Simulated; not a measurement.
# Lattice vibrations of HfS₂ along high-symmetry lines

HfS₂ (space group P3̄m1, No. 164); a = 3.549 Å and c = 5.675 Å. The plot shows phonons computed with LDA from force constants that density-functional perturbation theory gave on 3 × 3 × 2 wavevectors (a plane-wave cutoff of 789 eV and 9 × 9 × 6 k-points). Acoustic and optical branches have colours of their own. The density of states is smoothed a little.

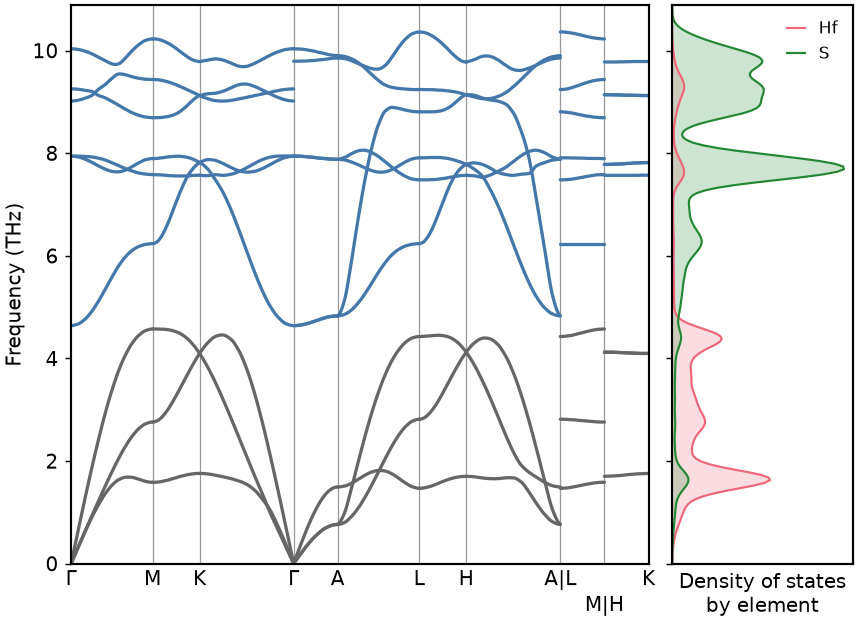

**What do the slopes of the acoustic branches at Γ tell?** The slopes of the acoustic branches next to Γ give speeds of sound towards M of 2.3 km/s for the two transverse waves and 4.6 km/s for the longitudinal one.

**How many atoms does the primitive cell hold, judging by the number of branches?** Three: there are 9 branches, three for each atom.

**Which of the acoustic branches coincide along a line from Γ?** Along Γ–A, for example, the two lowest branches coincide: they are the transverse acoustic pair, which reaches 0.76 THz at A.

**What is the highest frequency on the path, in THz and in cm⁻¹?** 10.36 THz, which is 346 cm⁻¹.

In the lowest 30 % of the frequency range Hf has 86 % of the density of states, in the highest quarter S has 94 %.

Measured cost: 6.6 min on 4 threads of Intel Xeon Platinum 8259CL at 2.50GHz (Skylake/Cascade Lake), shared host (DFPT phonons, LDA, HfS2, 3 atoms, k-mesh 9×9×6, cutoff 789.1 eV, q-mesh 3×3×2).
